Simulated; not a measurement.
# CrN: exchange against the Hubbard U, a fit and a prediction

How does one exchange coupling of CrN follow the Hubbard U? One row of the series is withheld as a test of the fit.

Main program and level: unnamed code; PBEsol with U = 3.5 eV on Cr d; plane-wave spin-polarised DFT, collinear, PAW, exchange couplings from one run's states; PAW set soft_1.

In doubt: warnings of the run leave room for a lower electronic state (in some of the runs), so energies may not be the lowest and differences between runs may mislead.

## Step 1: Set-up

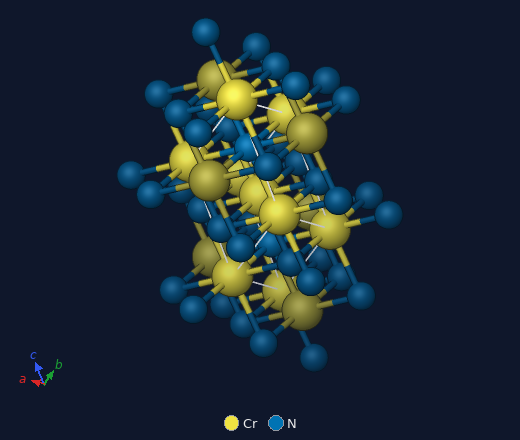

Start, viewed slightly off an axis; chromium yellow, nitrogen blue. Some periodic images of atoms are drawn too.

## Step 2: The reference run

Contents of input.yaml:

```yaml
crystal:
  lattice:
    - [1.5045756221, 0.8686671404, 4.560258068]
    - [-1.5045756221, 0.8686671404, 4.560258068]
    - [0.0, -1.7373342808, 4.560258068]
  atoms:
    - { symbol: Cr, position: [0.5, 0.5, 0.5], spin: 2.5 }
    - { symbol: Cr, position: [0.0, 0.0, 0.0], spin: -2.5 }
    - { symbol: "N", position: [0.749986, 0.749986, 0.749986] }
    - { symbol: "N", position: [0.250014, 0.250014, 0.250014] }
magnetization:
  spin_polarized: true
kpoints:
  mp_grid: { grid: [10, 10, 10] }
  band_path:
    path:
      - [0.0, 0.0, 0.0]
      - [0.5, 0.5, 0.5]
      - [0.8091432877, 0.1908567123, 0.5]
      - [0.5, -0.1908567123, 0.1908567123]
      - [0.5, 0.0, 0.0]
      - [0.0, 0.0, 0.0]
      - [0.3454283561, -0.3454283561, 0.0]
    npoints: 11
hamiltonian:
  xc: pbesol
  hubbard:
    sites: [{ species: Cr, l: d, u_eff: 3.5, starting_ns: occupation_matrices }]
    projectors: ortho-atomic
  pseudopotentials: { kind: paw, paw: { folder: soft_1 }, xc_functional: pbe }
scf:
  occupations: { method: fermi_dirac, width: 0.05 }
  lower_state_search: "off"
output:
  write_bands: true
  eigenstates:
    nscf_kmesh: { grid: [10, 10, 10] }
    top_band: c38
    exchange_couplings: { magnetic: [{ species: Cr }] }
checkpoint:
  read: ground.run
```

The run is started by

```console
$ dft run input.yaml --threads 4 --pin off --max-ram 8192MiB --backend cpu --events-out ev --progress --plain --runs-dir out
```

Numbers of over 12 decimals in the logs are rounded to 6 here.

Log:

```text
[...]
k-point 1 ↑: bands = [... 15 lower, 14.2686, 14.7977, 15.4593, 15.8227, 17.1576, 18.0362, 19.4482, 19.6536, ... 3 higher]
  k-point 2 ↑: bands = [... 15 lower, 13.4649, 14.4979, 15.2584, 15.7758, 17.6772, 18.9116, 19.3071, 19.9512, ... 3 higher]
  k-point 115 ↓: bands = [... 15 lower, 13.3173, 13.8490, 13.8490, 15.2958, 19.1834, 19.1834, 19.2795, 19.4016, ... 3 higher]
Occupation matrices written to <dir>
[key lines of the parts left out:]
SCF converged after 15 iterations
Magnetization: 0.0000 μB (19.0000 up, 19.0000 down)
Free energy (F): -7452.728686 eV
Fermi energy:    16.639516 eV
```

Elapsed: 6.4 min, on 4 threads of Arm Neoverse V1, shared host; peak memory 1.2 GiB; 25 min of CPU time.

The state is antiferromagnetic, the couplings are taken by the formula for constrained moments, and E = −Σ J_ij e_i·e_j over ordered pairs of unit vectors. The series follows the Cr–Cr pairs at 2.87 Å that are the strongest in this run. The other runs read the same saved state with another U_eff and converge it again.

## Step 3: The series

| U (eV) | J (meV) | mean-field temperature (K) | largest moment (μB) | cheapest rotation on the mesh | gap |
| --- | --- | --- | --- | --- | --- |
| 0 | -18.35 | 894 | 2.13 | not negative | none |
| 1.75 | ? | ? | ? | ? | ? |
| 2.62 | -14.01 | 890 | 2.44 | not negative | open |
| 3.5 | -12.22 | 858 | 2.50 | not negative | open |
| 4.38 | -10.57 | 831 | 2.55 | not negative | open |
| 5.25 | -9.066 | 812 | 2.60 | not negative | open |

The cheapest rotation is the lowest energy of a small turn of the moments; a negative one marks a state that is not the lowest by its couplings. Wanted: J at U = 1.75 eV.

## Step 4: The fit

As a first guess: antiferromagnetic exchange by virtual hops, direct or through an anion, goes as t²/(U + Δ) in its simplest form, with a hopping t and an offset Δ that U does not change. Then 1/|J| is a straight line in U: 1/|J| = a + b U.

| x = U | y = 1/\|J\| | x − x̄ | y − ȳ | fit |
| --- | --- | --- | --- | --- |
| 0 | 0.05450 | -3.15 | -0.0280 | 0.05012 |
| 2.62 | 0.07138 | -0.530 | -0.0111 | 0.07707 |
| 3.5 | 0.08183 | 0.350 | -6.9e-4 | 0.08612 |
| 4.38 | 0.09461 | 1.23 | 0.0121 | 0.09518 |
| 5.25 | 0.1103 | 2.1 | 0.0278 | 0.1041 |

With x̄ = 3.15 and ȳ = 0.08252, least squares gives b = Σ(x − x̄)(y − ȳ)/Σ(x − x̄)² = 0.01029 and a = ȳ − b x̄ = 0.05012. At x = 1.75 the line gives y = 0.06812, so J = -14.7 meV.

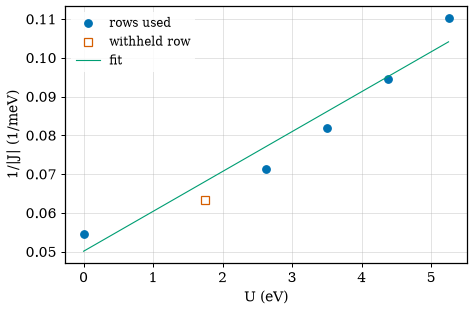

The straight-line fit, with the withheld run beside it.

## Step 5: Results

```
J predicted by the fit                     : -14.7 meV
J of the withheld run                      : -15.8 meV
mean-field temperature of the withheld run : 922 K
largest moment of the withheld run         : 2.37 μB
its cheapest rotation and gap              : not negative, open
```

The fit predicts -14.7 meV, and the withheld run gave -15.8 meV: a miss of 7.1 %. The line holds the rows used within 9 % of J, so the simple law is only rough over this range. No offset Δ is read from this fit. A straight line in J itself holds these rows as well or better (within 2 %), so the series does not single out the hopping form.

To bear in mind: Temperatures are mean-field values for classical spins, which lie above the model's own transition. Against total energies, these couplings put the other orders at 104 meV («antiferro q=(0,1/2,1/2) +−−+», self-consistent 102), 113 meV («antiferro q=(1/2,1/2,1/2) +−+−», self-consistent 121), 129 meV («antiferro q=(0,1/2,1/2) +−+−», self-consistent 128) and 196 meV («ferro ++», self-consistent 236) a magnetic atom above «antiferro +−» (free energies at a smearing of 0.05 eV; pairs out to 9.3 Å, the last 1 Å of which moves the sums by up to 4.9 meV; q in fractions of the reciprocal vectors of the smallest cell). The cell is a computed entry of a database, at its computed volume; whether it is the phase that this substance takes at low temperature was not checked, so the results belong to this structure alone. The program's own search for lower states was off in the run that this rests on.

[Logs and program files are shortened in this print: banners, set-up blocks, solver, clock and traceback lines can be left out without a mark of their own.]

[Logs are printed without paths, hosts, clocks, repeated set-up lines and the standing remarks that a program may print on its own settings, such as how far it seeks lower states.]

[Hosts, paths, dates, database ids (printed as entryN), source tags and the programs' standing remarks are cut or masked in the printed files.]

[Where a cell is said to come from a database of computed structures, the database is the Materials Project.]
